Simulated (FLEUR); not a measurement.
# NaTiO₂: which moments are parallel?

NaTiO₂ in the trigonal space group R3̄m. Collinear spins, LDA+U in FLEUR. Arrows show the moments; their direction in space is only a way to draw them. Other atoms are drawn small. Thin lines mark a cell that repeats in the calculation.

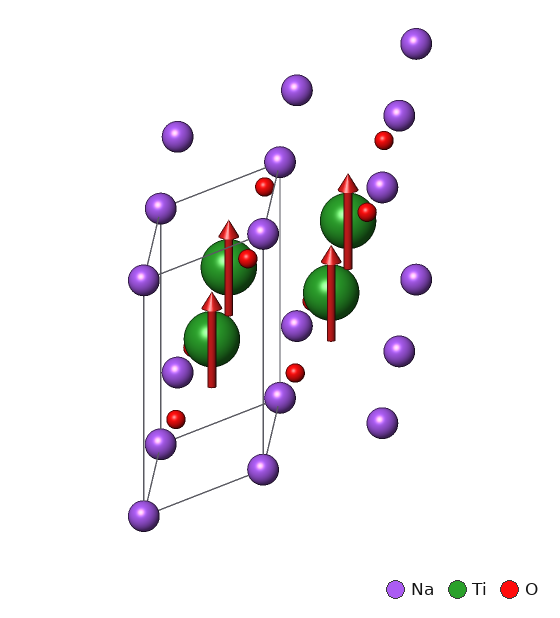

The Ti atoms carry 0.82 μB each, as FLEUR attributes them to the atoms. The cell that ran holds one such atom, so the moments of all Ti atoms are parallel by construction. Whether this order is the lowest in energy takes runs of other orders to tell.

Cost of the run (FLEUR, SCF, LDA+U, LAPW, spin-polarised, NaTiO2, 4 atoms, k-mesh 8×8×8): 62 s of wall time on 4 MPI ranks of Intel Xeon 6975P-C (Granite Rapids), shared host.
